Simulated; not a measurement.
**TiB2: response to strain**

Aim: deform TiB2 (zz strain of +2 %) and compute stress, forces and field gradients with LAPW, PAW and all-electron datasets made for the crystal.

Method: DFT PBE, scalar-relativistic.

## Step 1: Starting point

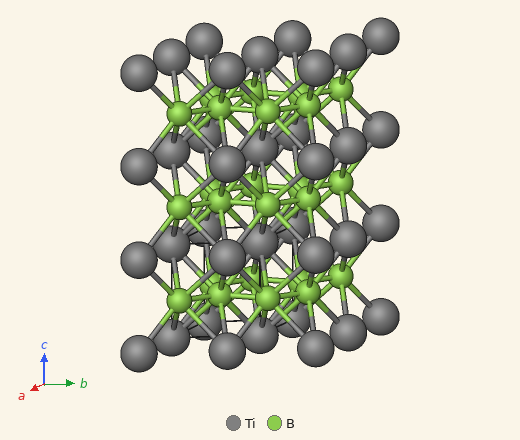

The starting structure, seen slightly off an axis (titanium grey, boron green). 2×2×3 cells are drawn. Atoms on the faces are drawn again on the opposite ones.

Structure file:

```cif
data_structure
_symmetry_space_group_name_H-M 'P 1'
_symmetry_Int_Tables_number 1
_cell_length_a 3.0292
_cell_length_b 3.0292
_cell_length_c 3.2284
_cell_angle_alpha 90.000
_cell_angle_beta 90.000
_cell_angle_gamma 120.000
_cell_volume 25.66
loop_
_atom_site_label
_atom_site_type_symbol
_atom_site_fract_x
_atom_site_fract_y
_atom_site_fract_z
_atom_site_occupancy
Ti1 Ti 0.00000 0.00000 0.00000 1
B1 B 0.33333 0.66667 0.50000 1
B2 B 0.66667 0.33333 0.50000 1
```

Atoms are numbered in the order of the input: Ti1, B2, B3.

## Step 2: After the deformation

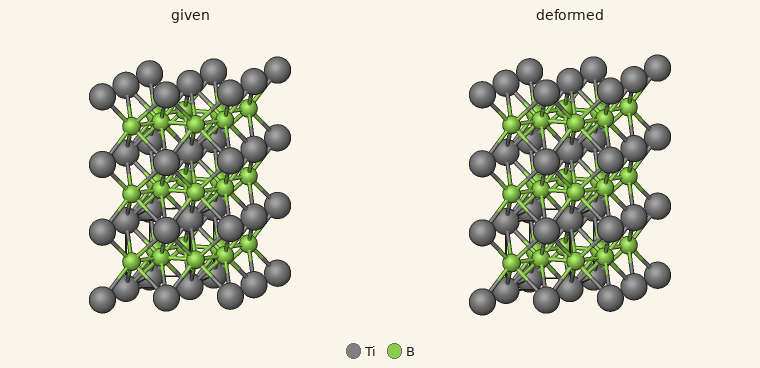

Given and deformed, at one scale.

Space group P6/mmm before, P6/mmm after.

## Step 3: LAPW, all electrons

File input.yaml:

```yaml
crystal:
  lattice:
    - [3.0291982016, 0.0, 0.0]
    - [-1.5145991008, 2.6233625957, 0.0]
    - [0.0, 0.0, 3.292968]
  atoms:
    - { symbol: Ti, position: [0.0, 0.0, 0.0] }
    - { symbol: B, position: [0.3333333333, 0.6666666667, 0.5] }
    - { symbol: B, position: [0.6666666667, 0.3333333333, 0.5] }
kpoints:
  mp_grid: { grid: [15, 15, 13] }
  band_path:
    path:
      - [0.0, 0.0, 0.0]
      - [0.5, 0.0, 0.0]
      - [0.3333333333, 0.3333333333, 0.0]
      - [0.0, 0.0, 0.0]
      - [0.0, 0.0, 0.5]
      - [0.5, 0.0, 0.5]
      - [0.3333333333, 0.3333333333, 0.5]
      - [0.0, 0.0, 0.5]
      - [0.5, 0.0, 0.5]
    npoints: 5
scf:
  occupations: { method: fermi_dirac, width: 0.08 }
hamiltonian:
  xc: pbe
  pseudopotentials: { kind: all_electron, lapw: { basis_error: 0.001 } }
output:
  forces: true
  stress: true
  eigenvalues: true
```

Launch:

```sh
> dft run input.yaml --threads 1 --pin off --max-ram 6144MiB --backend cpu --events-out ev --progress --plain --runs-dir out
```

What it wrote (excerpt; [...] marks lines left out):

```text
LAPW: plane waves up to 9.015 Å⁻¹, error target 1.0e-3 eV per atom; small_component_spin mean_spin; B in spheres of 0.874 Å, 5 of its electrons in bands, Dirac shells []; Ti in spheres of 1.242 Å, 18 of its electrons in bands, Dirac shells []
[...]
Pseudopotentials: kind: all_electron
Pseudopotential: Ti, LAPW, valence charge 18, Koelling and Harmon's equation, gaussian nucleus
Pseudopotential: B, LAPW, valence charge 5, Koelling and Harmon's equation, gaussian nucleus
Functional definition: PBE
[...]
Crystal: 3 atoms, lattice volume = 26.168 Å³
Basis set: ecut = 309.6577378315282 eV, 339 PW (Γ), exchange–correlation at level 2
Bands: 18, of which v1, the nominal top of the filled ones, is band 14 counted from 1 (13 counted from 0)
Symmetry: 24 space group operations
Space group: P6/mmm (ITA 191), of the structure as read, at distance tolerance 3.0e-5 Å
k-points: 189 of 2925
[...]
SCF iter   1: F=—  HF=-24590.716164 eV  |F-HF|=—  |Δ(HF+E_count)|=         —  Δρ=9.90e-2  dr2=4.60e0  ethr=1.64e-2  ⟨swp⟩=2.0  Hψ=22225  notcnv=0
[...]
the basis was enlarged: its passes take 107.4 KiB over the memory plan, 1 of 1 planned eigensolver slots
[...]
SCF iter   7: F=-24588.900079 eV  HF=-24588.900079 eV  |F-HF|=2.63e-9  |Δ(HF+E_count)|=   1.25e-7  Δρ=5.11e-6  dr2=5.12e-9  ethr=3.80e-10  ⟨swp⟩=3.0  Hψ=10335  notcnv=0
[...]
NSCF: frozen V_eff on 41 k-points
SCF converged after 7 iterations
Free energy (F): -24588.900079 eV
[...]
E sigma→0 (E₀):  -24588.896054 eV
Entropy (-TS):   -0.008050 eV (-2.683 meV/atom)
Fermi energy:    15.315458 eV
[...]
--- Forces (eV/Å), atoms counted from 1 ---
  atom   1  Ti    -0.00000000    -0.00000000     0.00000000
  atom   2  B      0.00000000    -0.00000000     0.00000000
  atom   3  B      0.00000000     0.00000000     0.00000000
[...]
--- Stress (GPa, compression-positive) ---
       -1.306303       0.000000       0.000000
        0.000000      -1.306303       0.000000
        0.000000       0.000000      -8.966452
  P = ⅓ Tr σ = -3.8597 GPa (-38.597 kbar)
--- Band table (eV; the first three rows and the last of 189) ---
  k-point 0: bands = ["-423.3169", "-423.2744", "-423.2744", "-157.7131", "-157.6963", "-41.7066", "-18.0735", "-17.7439", "-17.7439", "1.8684", "12.7542", "12.8602", "12.8602", "13.1716", "17.1269", "17.1269", "18.7391", "18.7391"]
[...]
```

It took 31 s on 1 thread of Arm Neoverse V1, shared host; peak memory 0.5 GiB.

This run gives: pressure -3.86 GPa; no gap.

## Step 4: PAW on the default files

File input.yaml:

```yaml
crystal:
  lattice:
    - [3.0291982016, 0.0, 0.0]
    - [-1.5145991008, 2.6233625957, 0.0]
    - [0.0, 0.0, 3.292968]
  atoms:
    - { symbol: Ti, position: [0.0, 0.0, 0.0] }
    - { symbol: B, position: [0.3333333333, 0.6666666667, 0.5] }
    - { symbol: B, position: [0.6666666667, 0.3333333333, 0.5] }
kpoints:
  mp_grid: { grid: [15, 15, 13] }
scf:
  occupations: { method: fermi_dirac, width: 0.08 }
hamiltonian:
  xc: pbe
  pseudopotentials: { kind: paw }
output:
  forces: true
  stress: true
  eigenvalues: true
  efg: { contact_densities: true }
  write_density: true
  write_potential: true
  elf: true
  volumetric_format: npy
```

Launch:

```sh
> dft run input.yaml --threads 1 --pin off --max-ram 6144MiB --backend cpu --events-out ev --progress --plain --runs-dir out
```

What it wrote (excerpt; [...] marks lines left out):

```text
[...]
Pseudopotentials: kind: paw
Pseudopotential: Ti, paw, valence charge 12, recommended cutoff 420 eV (normal)
Pseudopotential: B, paw, valence charge 3, recommended cutoff 420 eV (normal)
Functional definition: PBE
[...]
Crystal: 3 atoms, lattice volume = 26.168 Å³
Basis set: ecut = 420 eV, 527 PW (Γ), exchange–correlation on 48×48×48 points (8 copies of the dense FFT grid, shifted against one another)
Bands: 13, of which v1, the nominal top of the filled ones, is band 9 counted from 1 (8 counted from 0)
Symmetry: 24 space group operations
Space group: P6/mmm (ITA 191), of the structure as read, at distance tolerance 3.0e-5 Å
k-points: 189 of 2925
[...]
SCF iter   1: F=—  HF=-2814.682786 eV  |F-HF|=—  |Δ(HF+E_count)|=         —  Δρ=2.79e-3  dr2=1.71e-3  ethr=1.77e-3  ⟨swp⟩=4.4  Hψ=11930  notcnv=0
[...]
--- Stress (GPa, compression-positive) ---
       -1.291405       0.000000       0.000000
        0.000000      -1.291405       0.000000
        0.000000       0.000000      -9.005094
  P = ⅓ Tr σ = -3.8626 GPa (-38.626 kbar)
--- PAW observables at the nuclei: V_zz in 10²¹ V/m², potentials from the cell's mean, atoms counted from 1 ---
  atom   1  Ti V_zz =    +2.274576   η = 0.0000   by run symmetry: allowed
            electrostatic potential = -2532.514452 V   contact ρ = 56782.885771 e/Å³
  atom   2  B  V_zz =    +0.391001   η = 0.0000   by run symmetry: allowed
            electrostatic potential = -331.216387 V   contact ρ = 486.221374 e/Å³
  atom   3  B  V_zz =    +0.391001   η = 0.0000   by run symmetry: allowed
            electrostatic potential = -331.216387 V   contact ρ = 486.221374 e/Å³
--- Band table (eV; the first three rows and the last of 189) ---
  k-point 0: bands = ["-42.1504", "-18.5178", "-18.1859", "-18.1859", "1.4202", "12.3082", "12.4146", "12.4146", "12.7254", "16.6798", "16.6798", "18.2930", "18.2930"]
[...]
```

It took 6.7 s on 1 thread of Arm Neoverse V1, shared host; peak memory 0.38 GiB.

In short: pressure -3.86 GPa; no gap; Vzz Ti1 2.27 (η = 0.00), B2 0.39 (η = 0.00) (10²¹ V/m²).

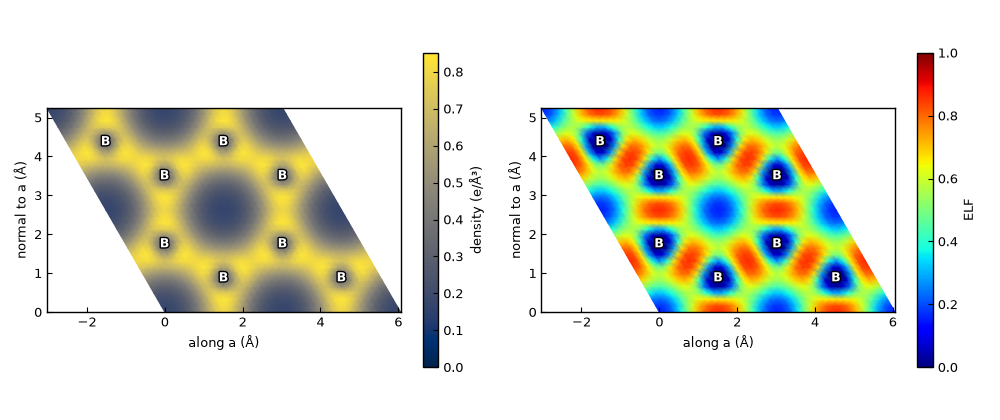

Density (left) and ELF (right) in a lattice plane of the grid's cell (edges 3.03 and 3.03 Å, at 0.500 of the third edge), which holds B. Only atoms in the plane are labelled. Both are smooth fields of the valence electrons: close to the nuclei they are not physical.

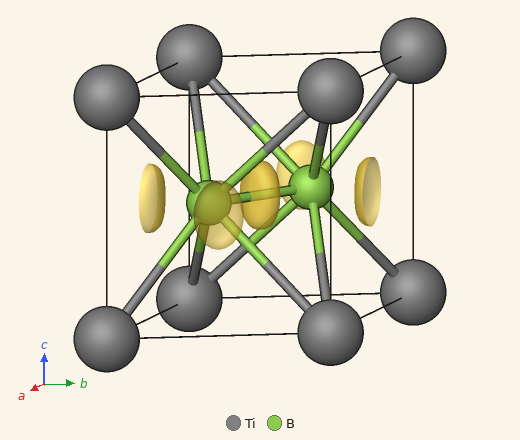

Surface of ELF = 0.81, drawn in one cell.

Outside the cores ELF peaks at 0.87 on the B–B line, 0.9 Å from B.

## Step 5: All-electron PAW on datasets made for the crystal

input.yaml, as its differences from that of step 4:

```diff
@@ -15,3 +15,3 @@
   xc: pbe
-  pseudopotentials: { kind: paw }
+  pseudopotentials: { kind: all_electron, datasets: crystal }
 output:
@@ -21,5 +21 @@
   efg: { contact_densities: true }
-  write_density: true
-  write_potential: true
-  elf: true
-  volumetric_format: npy
```

Launch:

```sh
> dft run input.yaml --threads 1 --pin off --max-ram 6144MiB --backend cpu --events-out ev --progress --plain --runs-dir out
```

What it wrote:

```text
hamiltonian.pseudopotentials.datasets: crystal makes datasets for this crystal and solves the spheres of its atoms anew in each pass: cutoff 360.0 eV, the density's 1440.0 eV; for an error of 0.50 meV an atom under PBE, 1.5 meV for the cell; an energy difference from a run of another recipe may be off by several times the error for the cell, under r2SCAN by more, where some 0.1 meV an atom stays at smaller errors; B in spheres of 0.873 Å, 3 of its electrons in bands; Ti in spheres of 1.376 Å, 4 of its electrons in bands, 8 on its site; only band paths and densities of states list, in semicore columns, the levels of the semicore shells that are solved separately: 3s of Ti, 3p of Ti
Engine: dft
Pseudopotentials: kind: all_electron
Pseudopotential: Ti, paw, valence charge 12, recommended cutoff 360 eV (normal), Koelling and Harmon's equation, gaussian nucleus
Pseudopotential: B, paw, valence charge 3, recommended cutoff 360 eV (normal), Koelling and Harmon's equation, gaussian nucleus
Functional definition: PBE
  parameter kappa = 0.804
  parameter beta = 0.06672455060314922
  exchange = pbe_x(kappa = kappa, mu = beta*pi^2/3)
  correlation = pbe_c(beta = beta)
Crystal: 3 atoms, lattice volume = 26.168 Å³
Basis set: ecut = 360 eV, 395 PW (Γ), exchange–correlation on 40×40×48 points (8 copies of the dense FFT grid, shifted against one another)
Bands: 9, of which v1, the nominal top of the filled ones, is band 5 counted from 1 (4 counted from 0)
Symmetry: 24 space group operations
Space group: P6/mmm (ITA 191), of the structure as read, at distance tolerance 3.0e-5 Å
k-points: 189 of 2925
Non-local potential: Ti, projectors of the file, l = 0: 1, l = 1: 1, l = 2: 2
Non-local potential: B, projectors of the file, l = 0: 1, l = 1: 1
PAW form: soft (Blöchl's): semilocal exchange-correlation on the pseudo side does not see the compensation charge
PAW one-centre angular grid: Ti, 590 points (default); XC on its mesh's 1951 points in the sphere
PAW one-centre angular grid: B, 110 points (default); XC on its mesh's 1931 points in the sphere
Initial density: superposition of atomic densities (neutral atoms: chi_scale 0, normalization atom)
Initial wavefunctions: pseudopotential atomic-orbital guess
Functional: x = pbe(κ = 0.804, μ = 0.2195149727645171), c = pbe(β = 0.06672455060314922)
iter 1 solved again at ethr=6.21e-2 eV; its pass at ethr=1.00e-1 eV (dr2=6.21e0 eV) is discarded
SCF iter   1: F=—  HF=-24590.496072 eV  |F-HF|=—  |Δ(HF+E_count)|=         —  Δρ=1.26e-1  dr2=6.96e0  ethr=6.21e-2  ⟨swp⟩=2.0  Hψ=10712  notcnv=0
preconditioner: auto → none  [metal: Δε(μ)=0.071 eV  Ē_g=9.679 eV  σ=0.080 eV  W_gap=0.22  n_scr=2 (ndim 8)  ℏωp=23.0 eV  f_vac=0.000  D(μ)=0.35/eV (n_scr^D=0)  sad-step TF]
SCF iter   2: F=—  HF=-24589.023022 eV  |F-HF|=—  |Δ(HF+E_count)|=    1.47e0  Δρ=4.03e-2  dr2=7.08e-1  ethr=6.21e-2  ⟨swp⟩=3.2  Hψ=3999  notcnv=0  defer=9
SCF iter   3: F=—  HF=-24588.925308 eV  |F-HF|=—  |Δ(HF+E_count)|=   9.77e-2  Δρ=1.51e-2  dr2=7.69e-2  ethr=7.08e-3  ⟨swp⟩=3.8  Hψ=5054  notcnv=0  defer=7
SCF iter   4: F=—  HF=-24588.910487 eV  |F-HF|=—  |Δ(HF+E_count)|=   1.48e-2  Δρ=9.50e-3  dr2=4.75e-2  ethr=7.69e-4  ⟨swp⟩=3.7  Hψ=6238  notcnv=1
SCF iter   5: F=—  HF=-24588.898939 eV  |F-HF|=—  |Δ(HF+E_count)|=   1.15e-2  Δρ=3.12e-3  dr2=4.81e-3  ethr=4.75e-4  ⟨swp⟩=2.1  Hψ=3302  notcnv=0  defer=5
iter 6 solved again at ethr=4.57e-6 eV; its pass at ethr=4.81e-5 eV (dr2=4.57e-4 eV) is discarded
SCF iter   6: F=—  HF=-24588.900938 eV  |F-HF|=—  |Δ(HF+E_count)|=   2.00e-3  Δρ=9.41e-4  dr2=4.09e-4  ethr=4.57e-6  ⟨swp⟩=2.1  Hψ=7209  notcnv=0
eigensolver tolerance schedule: the retry pair's looser diagonalisation over-reported the residual by 0.12 of it (diagonalisation noise at 0.13 of the residual, at the tolerance the schedule requests for it); recorded, not acted on — ethr = c·dr2/N_el stays at c = 1.0e-1
SCF iter   7: F=—  HF=-24588.900873 eV  |F-HF|=—  |Δ(HF+E_count)|=   6.50e-5  Δρ=9.29e-5  dr2=1.14e-6  ethr=4.09e-6  ⟨swp⟩=3.0  Hψ=2961  notcnv=0
SCF iter   8: F=—  HF=-24588.900886 eV  |F-HF|=—  |Δ(HF+E_count)|=   1.28e-5  Δρ=5.46e-5  dr2=1.00e-6  ethr=1.14e-8  ⟨swp⟩=4.0  Hψ=4230  notcnv=0
SCF iter   9: F=-24588.900886 eV  HF=-24588.900886 eV  |F-HF|=1.10e-8  |Δ(HF+E_count)|=   1.73e-7  Δρ=1.09e-5  dr2=2.26e-8  ethr=1.00e-8  ⟨swp⟩=3.2  Hψ=3019  notcnv=0
SCF 1 converged in 9 iterations: F = -24588.900897 eV  dr2 = 2.26e-8
  Residual-converged pass: ⟨swp⟩=4.9  Hψ=4831  notcnv=0  max |occ|·‖R‖ = 6.5e-6 eV (tolerance 6.5e-6 eV)  dr2=2.98e-8  dr2_onsite=2.46e-8  max |Δocc| = 6.1e-9
SCF converged after 9 iterations
Free energy (F): -24588.900897 eV
Harris-Foulkes:  -24588.900897 eV  (|F-HF|=1.10e-8)
Internal energy: -24588.892847 eV  (E = F + TS)
E sigma→0 (E₀):  -24588.896872 eV
Entropy (-TS):   -0.008050 eV (-2.683 meV/atom)
Past the cutoff: the bands carry plane waves up to 1.75 times it, of which those up to 1.5 times it add -0.000705 eV an atom, each by itself; the spheres take 0.000132 eV an atom off the energy for waves past 1.75 times it
By the cutoff:   a pressure is off by up to 0.007 GPa (1.2 times the spheres' own share and the shells' term, over an atom's volume, and 0.004 GPa: a bound that held against runs at twice the plane waves)
Past the cutoffs: a stress includes 0.0043 GPa for waves and charges beyond them, in addition to the slope of what the spheres take
In the spheres:  the bands' charges fall short by 4.3e-7 e at most (sound up to 1e-3), those of shells solved beside the bands by 5.4e-7 e (sound up to 5e-4)
Fermi energy:    15.315359 eV
--- Per-component energies (eV) ---
  The terms above E_closure are by the made datasets' own strengths, without shells solved beside the bands.
--- Forces (eV/Å), atoms counted from 1 ---
  atom   1  Ti     0.00000000     0.00000000     0.00000000
  atom   2  B      0.00000000    -0.00000000     0.00000000
  atom   3  B      0.00000000     0.00000000     0.00000000
  max |Σ_I F_I| component: 7.40e-17 eV/Å
--- Stress (GPa, compression-positive) ---
       -1.304743      -0.000000       0.000000
        0.000000      -1.304743       0.000000
        0.000000       0.000000      -8.963559
  P = ⅓ Tr σ = -3.8577 GPa (-38.577 kbar)
  It holds what live shells' own plane waves past their cutoff add
--- PAW observables at the nuclei: V_zz in 10²¹ V/m², potentials from the cell's mean, atoms counted from 1 ---
  atom   1  Ti V_zz =    +2.335089   η = 0.0000   by run symmetry: allowed
            electrostatic potential = -2532.396117 V   contact ρ = 56830.336920 e/Å³
  atom   2  B  V_zz =    +0.422648   η = 0.0000   by run symmetry: allowed
            electrostatic potential = -331.236767 V   contact ρ = 486.243674 e/Å³
  atom   3  B  V_zz =    +0.422648   η = 0.0000   by run symmetry: allowed
            electrostatic potential = -331.236767 V   contact ρ = 486.243674 e/Å³
--- Band table (eV; the first three rows and the last of 189) ---
  k-point 0: bands = ["1.8685", "12.7543", "12.8601", "12.8601", "13.1716", "17.1268", "17.1268", "18.7389", "18.7389"]
  k-point 1: bands = ["1.9426", "11.9700", "12.9192", "12.9192", "13.8756", "16.9499", "16.9499", "18.6113", "18.6113"]
  k-point 2: bands = ["2.1583", "10.9678", "13.0951", "13.0951", "14.6585", "16.5418", "16.5418", "18.2510", "18.2510"]
  k-point 188: bands = ["6.8199", "6.8199", "9.5212", "12.2142", "12.2142", "17.6464", "19.2135", "19.2135", "19.7789"]
  guard bands above this table: 0 of the run's 9 bands, where the rule asks 2: the bands that hold charge and the lowest empty level above them stay in the table. A level can be missing at the table's top as with no guard band: raise scf.n_extra_bands
```

Run time: 19 s. Hardware: 1 thread of Arm Neoverse V1, shared host; peak memory 0.59 GiB.

Result: pressure -3.86 GPa; no gap; Vzz Ti1 2.34 (η = 0.00), B2 0.42 (η = 0.00) (10²¹ V/m²).

## Step 6: Stress and forces compared

Stress (GPa, compression positive):

```
          method     xx     yy     zz    yz    xz    xy
            LAPW  -1.31  -1.31  -8.97  0.00  0.00  0.00
             PAW  -1.29  -1.29  -9.01  0.00  0.00  0.00
crystal datasets  -1.30  -1.30  -8.96  0.00  0.00  0.00
```

| method | pressure (GPa) | Vzz Ti1 (10²¹ V/m²) | Vzz B2 (10²¹ V/m²) | SCF cycles, all passes |
| --- | --- | --- | --- | --- |
| LAPW | -3.86 | – | – | 7 |
| PAW | -3.86 | 2.27 | 0.39 | 6 |
| crystal datasets | -3.86 | 2.34 | 0.42 | 9 |

## Step 7: What came out

| quantity | value |
| --- | --- |
| pressure | LAPW -3.86, PAW -3.86, crystal datasets -3.86 GPa |
| largest shear or deviatoric stress (LAPW) | 5.11 GPa |

What this shows: The largest part of the stress beyond the pressure is 5.11 GPa in size, in the zz component; the atoms are carried along and not relaxed. No run of the undeformed cell stands beside it, so the pressure holds what the given cell had before the change. PAW: stress within 0.04 GPa of LAPW. Crystal datasets: stress within 0.01 GPa of LAPW.
